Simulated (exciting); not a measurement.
## KPF6: the P L₂,₃ edge from the Bethe–Salpeter equation

Wanted: the near-edge spectrum and the bound core excitons at the P L₂,₃ edge of KPF6.

Calculated with exciting sodium; X-ray absorption, core-level Bethe-Salpeter equation, exchange and statically screened direct term, Tamm-Dancoff, all-electron LAPW+lo PBEsol.

## Step 1: The structure

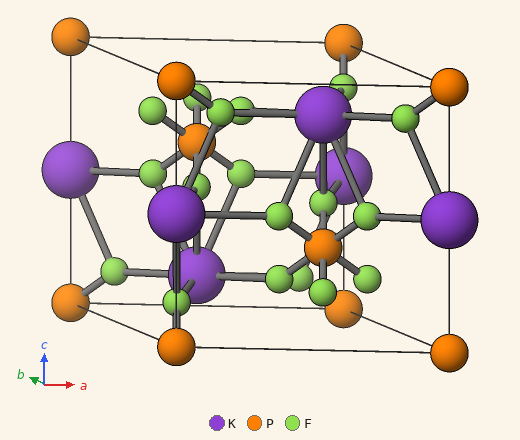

The cell as given, slightly off an axis (potassium purple, phosphorus orange, fluorine green). This picture shows the conventional cell, with its axes. Bonds to atoms that aren't drawn are left out. Some periodic images of atoms are drawn too.

As a file:

```
K P F
1.0
     3.55926    2.05494    2.32759
    -3.55926    2.05494    2.32759
     0.00000   -4.10988    2.32759
K P F
1 1 6
Direct
  0.50000 0.50000 0.50000
  0.00000 0.00000 0.00000
  0.92281 0.21813 0.26351
  0.73649 0.07719 0.78187
  0.78187 0.73649 0.07719
  0.07719 0.78187 0.73649
  0.21813 0.26351 0.92281
  0.26351 0.92281 0.21813
```

Differences between curves are given as r.m.s. difference over r.m.s. height.

## Step 2: Ground state

The species files are the program's own, with muffin-tin radii set in the input.

Contents of input.xml:

```
<input>
  <title>KPF6</title>
  <structure speciespath="." autormt="false" epslat="1.0e-5">
    <crystal>
      <basevect>6.7260277932 3.8832739570 4.3985166213</basevect>
      <basevect>-6.7260277932 3.8832739570 4.3985166213</basevect>
      <basevect>0.0000000000 -7.7665479139 4.3985166213</basevect>
    </crystal>
    <species speciesfile="K.xml" rmt="1.892">
      <atom coord="0.5000000000 0.5000000000 0.5000000000"/>
    </species>
    <species speciesfile="P.xml" rmt="1.720">
      <atom coord="0.0000000000 0.0000000000 0.0000000000"/>
    </species>
    <species speciesfile="F.xml" rmt="1.247">
      <atom coord="0.9228094800 0.2181274100 0.2635085200"/>
      <atom coord="0.7364914800 0.0771905200 0.7818725900"/>
      <atom coord="0.7818725900 0.7364914800 0.0771905200"/>
      <atom coord="0.0771905200 0.7818725900 0.7364914800"/>
      <atom coord="0.2181274100 0.2635085200 0.9228094800"/>
      <atom coord="0.2635085200 0.9228094800 0.2181274100"/>
    </species>
  </structure>
  <groundstate do="fromscratch" xctype="GGA_PBE_SOL" ngridk="3 3 3" rgkmax="6.5" gmaxvr="15" nempty="8" swidth="0.001" maxscl="100" epsengy="1e-5"/>
</input>
```

Started as:

```sh
OMP_NUM_THREADS=1 mpirun -n 2 exciting
```

Numbers of over 12 decimals in the logs are rounded to 6 here.

The log of the run:

```text
EXCITING SODIUM started
********************************************************************************
* Ground-state run starting from atomic densities                              *
********************************************************************************
+ Starting initialization                                                      +
[... lattice and species ...]
 Spin treatment                             :    spin-unpolarised
 Number of Bravais lattice symmetries       :      12
[...]
+ Self-consistent loop stopped                                                 +
 STATE.OUT is written
********************************************************************************
* Groundstate module stopped                                                   *
********************************************************************************
 Total time spent (seconds)                 :       364.56
- CAUTION! Warnings have been written in file WARNING.OUT !                    -
| EXCITING SODIUM stopped                                                      =
[key lines of the parts left out:]
Total energy                               :     -1540.77993871
Fermi energy                               :         0.12414861
```

The job ended after 6.1 min (2 MPI ranks of Intel Xeon Platinum 8488C (Sapphire Rapids), shared host).

The warnings file holds hints only, no warning.

The mesh shows a gap of 7.53 eV. Core levels (Dirac, from the valence top):

```csv
atom,level,energy (eV)
K,1s1/2,-3506.8
K,2s1/2,-342.8
K,2p1/2,-271.8
K,2p3/2,-268.9
P,1s1/2,-2075.7
P,2s1/2,-168.3
P,2p1/2,-119.8
P,2p3/2,-118.8
F,1s1/2,-650.2
```

## Step 3: A richer basis for the empty states

Each species file gets more local orbitals, built from u and its energy derivative at 0.15 Ha and u at 0.9 Ha.

input.xml is that of step 2.

Contents of SPECIES.xml, added lines:

```
<lo l="L">  <!-- L = 0, 1, 2 -->
  <wf matchingOrder="0" trialEnergy="0.1500" searchE="false"/>
  <wf matchingOrder="1" trialEnergy="0.1500" searchE="false"/>
  <wf matchingOrder="0" trialEnergy="0.9000" searchE="false"/>
</lo>
```

Started as:

```sh
OMP_NUM_THREADS=1 mpirun -n 2 exciting
```

The log of the run:

```text
EXCITING SODIUM started
********************************************************************************
* Ground-state run starting from atomic densities                              *
********************************************************************************
+ Starting initialization                                                      +
[... lattice and species ...]
 Spin treatment                             :    spin-unpolarised
 Number of Bravais lattice symmetries       :      12
[...]
+ Self-consistent loop stopped                                                 +
 STATE.OUT is written
********************************************************************************
* Groundstate module stopped                                                   *
********************************************************************************
 Total time spent (seconds)                 :       517.25
- CAUTION! Warnings have been written in file WARNING.OUT !                    -
| EXCITING SODIUM stopped                                                      =
[key lines of the parts left out:]
Total energy                               :     -1540.78194610
Fermi energy                               :         0.12458898
```

Elapsed: 8.7 min, on 2 MPI ranks.

Against the first ground state the total energy moves by -7 meV an atom and the gap by 0.00 eV.

## Step 4: Screening, kernels and BSE for P atom 2

The absorber has 6 F at 1.62 Å (octahedral, site symmetry -3).

Changes to input.xml since step 3:

```diff
@@ -23,3 +23,19 @@
   </structure>
-  <groundstate do="fromscratch" xctype="GGA_PBE_SOL" ngridk="3 3 3" rgkmax="6.5" gmaxvr="15" nempty="8" swidth="0.001" maxscl="100" epsengy="1e-5"/>
+  <groundstate do="skip" xctype="GGA_PBE_SOL" ngridk="3 3 3" rgkmax="6.5" gmaxvr="15" nempty="8" swidth="0.001" maxscl="100" epsengy="1e-5"/>
+  <xs xstype="BSE" ngridk="2 2 2" ngridq="2 2 2" vkloff="0.097 0.273 0.493" rgkmax="6.5" nempty="44" gqmax="3" lmaxapwwf="5" lmaxemat="3" broad="0.01654" tevout="true">
+    <energywindow intv="4.200 5.851" points="449"/>
+    <screening screentype="full" nempty="70"/>
+    <BSE xas="true" xasspecies="2" xasatom="1" xasedge="L23" bsetype="singlet" nstlxas="1 40"/>
+    <qpointset>
+      <qpoint>0 0 0</qpoint>
+    </qpointset>
+    <plan>
+      <doonly task="xsgeneigvec"/>
+      <doonly task="writepmatxs"/>
+      <doonly task="scrgeneigvec"/>
+      <doonly task="scrwritepmat"/>
+      <doonly task="screen"/>
+      <doonly task="scrcoulint"/>
+    </plan>
+  </xs>
 </input>
```

Contents of input.xml for the exchange start (cutoff and plan only):

```
  gqmax="2.5"
  <plan>
    <doonly task="exccoulint"/>
  </plan>
```

Contents of input.xml for the last start (plan only):

```
  <plan>
    <doonly task="bse"/>
  </plan>
```

Started as:

```sh
OMP_NUM_THREADS=1 mpirun -n 2 exciting
OMP_NUM_THREADS=1 mpirun -n 2 exciting
OMP_NUM_THREADS=2 exciting
```

The log of the run:

```text
| EXCITING SODIUM started for task xsgeneigvec ( 301)                          =
One-shot GS runs for BSE calculations
One-shot GS runs for k+qmt/2 grids
Info(xsgeneigvec): Generating eigenvectors for Q-point      1
Info(xsgeneigvec): Generation of eigenvectors finished
| EXCITING SODIUM started for task writepmatxs ( 320)                          =
Info(writepmatxs): Momentum matrix elements finished
| EXCITING SODIUM started for task scrgeneigvec ( 401)                         =
One-shot GS runs for BSE calculations
One-shot GS runs for k+qmt/2 grids
[...]
Info(setup_bse_block): Setting up RR part of hamiltonian
Info(setup_bse_block): Singlet spin state
Info(bse): Diagonalizing RR Hamiltonian (TDA)
Info(bse): Invoking Lapack routine ZHEEVR
      1920 eigen solutions found in the interval:
         i1=       1 i2=    1920
Info(bse): Writing excition energies and oscillator strengths to text file.
Info(makespectrum_dist): Making spectrum using formula for coupling with time reversed AR basis.
Info(makespectrum_dist): Using formalism for vanishing momentum transfer.
Info(writederived): Writing quantities derived from the macroscopic dielectric function.
Info(bselauncher): Spectrum finished for iqmt=  1
Info(bselauncher): All done for BSE type singlet
```

Wall time 15 min (2 MPI ranks).

Wall time by task: xsgeneigvec 23 s, writepmatxs 6.5 s, scrgeneigvec 21 s, scrwritepmat 6.8 s, screen 57 s, scrcoulint 60 s, exccoulint 12 min, bse 5.4 s.

The P L₂,₃ spectrum of P atom 2 (energy from the Kohn–Sham onset, core level to the lowest empty state found on the meshes used, 126.29 eV; the ground-state mesh sets it, and the shifted mesh has its lowest transition 0.73 eV above it; Im ε scaled to the maximum of the singlet run; cut below the end of the band set):

```csv
E (eV),isotropic,ε ⊥ c,ε ∥ c
-8.0,0.02,0.02,0.02
-7.0,0.05,0.05,0.05
-6.0,0.29,0.29,0.28
-5.0,0.25,0.25,0.25
-4.0,0.07,0.07,0.07
-3.0,0.03,0.03,0.03
-2.0,0.02,0.02,0.02
-1.0,0.03,0.03,0.02
0.0,0.03,0.03,0.03
1.0,0.06,0.06,0.06
2.0,0.12,0.12,0.12
3.0,0.25,0.23,0.27
4.0,0.87,0.86,0.88
5.0,0.75,0.75,0.76
6.0,0.30,0.30,0.30
7.0,0.14,0.14,0.12
8.0,0.09,0.10,0.08
9.0,0.08,0.08,0.08
10.0,0.08,0.08,0.07
11.0,0.08,0.08,0.07
12.0,0.07,0.07,0.06
13.0,0.07,0.07,0.07
14.0,0.09,0.09,0.10
15.0,0.11,0.11,0.13
16.0,0.16,0.16,0.17
17.0,0.26,0.26,0.26
18.0,0.27,0.28,0.25
19.0,0.24,0.25,0.22
```

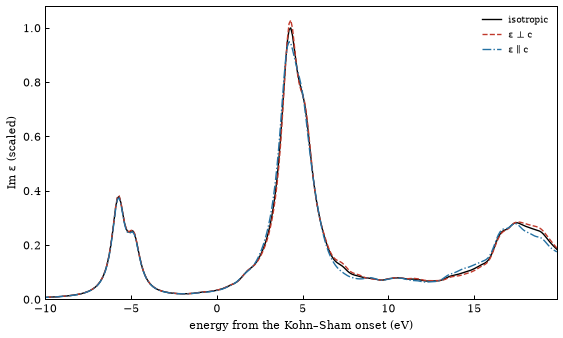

The P L₂,₃ edge of P atom 2.

Maxima (height): -5.7 eV (0.38), 4.3 eV (1.00) and 17.4 eV (0.28).

The Hamiltonian has 1920 rows. The lowest groups of eigenvalues and the brightest ones, on the scale above (the program counts from the shifted mesh's onset, 0.73 eV higher). Core spinors bring spin-forbidden partners, so dark means forbidden by spin or by symmetry, and the shifted mesh splits states that symmetry would keep together:

```csv
energy (eV),states within 10 meV,relative strength
-5.779,2,0.32
-5.758,1,0.66
-5.746,1,1.00
-4.854,1,0.35
-4.843,1,0.67
-1.675,1,dark
4.166,2,0.52
4.331,2,0.46
4.350,2,0.55
5.251,2,0.47
```

## Step 5: Independent particles

Changes to input.xml since step 4:

```diff
@@ -27,3 +27,3 @@
     <screening screentype="full" nempty="70"/>
-    <BSE xas="true" xasspecies="2" xasatom="1" xasedge="L23" bsetype="singlet" nstlxas="1 40"/>
+    <BSE xas="true" xasspecies="2" xasatom="1" xasedge="L23" bsetype="IP" nstlxas="1 40"/>
     <qpointset>
@@ -32,8 +32,3 @@
     <plan>
-      <doonly task="xsgeneigvec"/>
-      <doonly task="writepmatxs"/>
-      <doonly task="scrgeneigvec"/>
-      <doonly task="scrwritepmat"/>
-      <doonly task="screen"/>
-      <doonly task="scrcoulint"/>
+      <doonly task="bse"/>
     </plan>
```

Started as:

```sh
OMP_NUM_THREADS=2 exciting
```

The log of the run:

```text
| EXCITING SODIUM started for task bse ( 445)                                  =
Info(bselauncher): Init time:    0.868273
Info(bselauncher): Setting up and diagonalizing BSE Hamiltonian.
Info(bselauncher): Using momentum transfer vectors from list :   1 to  1
Info(bselauncher): Distributing qmt-points over   1 processes.
Info(bselauncher): BSE type: IP
Info(bselauncher): Momentum transfer list index: iqmt=  1
Info(bselauncher): Momentum transfer: vqmtl=   0.000   0.000   0.000
Info(bse): Inspecting occupations...
Info(setranges_modxs): Number of non-reduced k-points:        8
[...]
highest unoccupied state:  68
  Opening gap with a scissor of:      0.000/H      0.000/eV
Info(select_transitions): Number of participating transitions:    1920
Info(bse): Selecting transitions...
Info(bse):bsegap (eV):   127.025577
Info(bse): IP requested, nothing much to do
Info(bse): Writing excition energies and oscillator strengths to text file.
Info(makespectrum_dist): Making spectrum using formula for coupling with time reversed AR basis.
Info(makespectrum_dist): Using formalism for vanishing momentum transfer.
Info(writederived): Writing quantities derived from the macroscopic dielectric function.
Info(bselauncher): Spectrum finished for iqmt=  1
Info(bselauncher): All done for BSE type IP
```

Elapsed: 3 s, on 2 threads.

Maxima (height): 1.8 eV (0.22) and 10.8 eV (0.68). Against the singlet run the r.m.s. difference is 102 %. Moving the earlier curve by +6.5 eV leaves 35 %. The highest maximum lies at 10.8 eV (0.68), against 4.3 eV (1.00).

## Step 6: Exchange alone

Changes to input.xml since step 5:

```diff
@@ -27,3 +27,3 @@
     <screening screentype="full" nempty="70"/>
-    <BSE xas="true" xasspecies="2" xasatom="1" xasedge="L23" bsetype="IP" nstlxas="1 40"/>
+    <BSE xas="true" xasspecies="2" xasatom="1" xasedge="L23" bsetype="RPA" nstlxas="1 40"/>
     <qpointset>
```

Started as:

```sh
OMP_NUM_THREADS=2 exciting
```

The log of the run:

```text
| EXCITING SODIUM started for task bse ( 445)                                  =
Info(bselauncher): Init time:    0.849247
Info(bselauncher): Setting up and diagonalizing BSE Hamiltonian.
Info(bselauncher): Using momentum transfer vectors from list :   1 to  1
Info(bselauncher): Distributing qmt-points over   1 processes.
Info(bselauncher): BSE type: RPA
Info(bselauncher): Momentum transfer list index: iqmt=  1
Info(bselauncher): Momentum transfer: vqmtl=   0.000   0.000   0.000
Info(bse): Inspecting occupations...
Info(setranges_modxs): Number of non-reduced k-points:        8
[...]
Info(setup_bse_block): Setting up RR part of hamiltonian
Info(setup_bse_block): Using RPA approximation
Info(bse): Diagonalizing RR Hamiltonian (TDA)
Info(bse): Invoking Lapack routine ZHEEVR
      1920 eigen solutions found in the interval:
         i1=       1 i2=    1920
Info(bse): Writing excition energies and oscillator strengths to text file.
Info(makespectrum_dist): Making spectrum using formula for coupling with time reversed AR basis.
Info(makespectrum_dist): Using formalism for vanishing momentum transfer.
Info(writederived): Writing quantities derived from the macroscopic dielectric function.
Info(bselauncher): Spectrum finished for iqmt=  1
Info(bselauncher): All done for BSE type RPA
```

Wall time 6 s (2 threads).

Maxima (height): 1.8 eV (0.21) and 11.1 eV (0.65). Against the independent-particle run the r.m.s. difference is 11 %. The highest maximum lies at 11.1 eV (0.65), against 10.8 eV (0.68).

## Step 7: Direct term alone

Changes to input.xml since step 6:

```diff
@@ -27,3 +27,3 @@
     <screening screentype="full" nempty="70"/>
-    <BSE xas="true" xasspecies="2" xasatom="1" xasedge="L23" bsetype="RPA" nstlxas="1 40"/>
+    <BSE xas="true" xasspecies="2" xasatom="1" xasedge="L23" bsetype="triplet" nstlxas="1 40"/>
     <qpointset>
```

Started as:

```sh
OMP_NUM_THREADS=2 exciting
```

The log of the run:

```text
| EXCITING SODIUM started for task bse ( 445)                                  =
Info(bselauncher): Init time:    0.845382
Info(bselauncher): Setting up and diagonalizing BSE Hamiltonian.
Info(bselauncher): Using momentum transfer vectors from list :   1 to  1
Info(bselauncher): Distributing qmt-points over   1 processes.
Info(bselauncher): BSE type: triplet
Info(bselauncher): Momentum transfer list index: iqmt=  1
Info(bselauncher): Momentum transfer: vqmtl=   0.000   0.000   0.000
Info(bse): Inspecting occupations...
[...]
Info(setup_bse_block): Setting up RR part of hamiltonian
Info(setup_bse_block): Triplet spin state
Info(bse): Diagonalizing RR Hamiltonian (TDA)
Info(bse): Invoking Lapack routine ZHEEVR
      1920 eigen solutions found in the interval:
         i1=       1 i2=    1920
Info(bse): Writing excition energies and oscillator strengths to text file.
Info(makespectrum_dist): Making spectrum using formula for coupling with time reversed AR basis.
Info(makespectrum_dist): Using formalism for vanishing momentum transfer.
Info(writederived): Writing quantities derived from the macroscopic dielectric function.
Info(bselauncher): Spectrum finished for iqmt=  1
Info(bselauncher): All done for BSE type triplet
```

The job ended after 6 s (2 threads).

Maxima (height): -5.8 eV (0.40), 4.1 eV (1.08) and 17.4 eV (0.27). The spectrum differs from the singlet run by 17 % r.m.s. Moving the earlier curve by -0.2 eV leaves 8 %. The highest maximum lies at 4.1 eV (1.08), against 4.3 eV (1.00).

(Continued in part 2 of 2.)

[Banner, clock and machine lines of the logs are left out without a mark of their own.]

[Logs are printed without paths, hosts, clocks, repeated set-up lines and the standing remarks that a program may print on its own settings, such as how far it seeks lower states.]

[Hosts, paths, dates, database ids (printed as entryN), source tags and the programs' standing remarks are cut or masked in the printed files.]
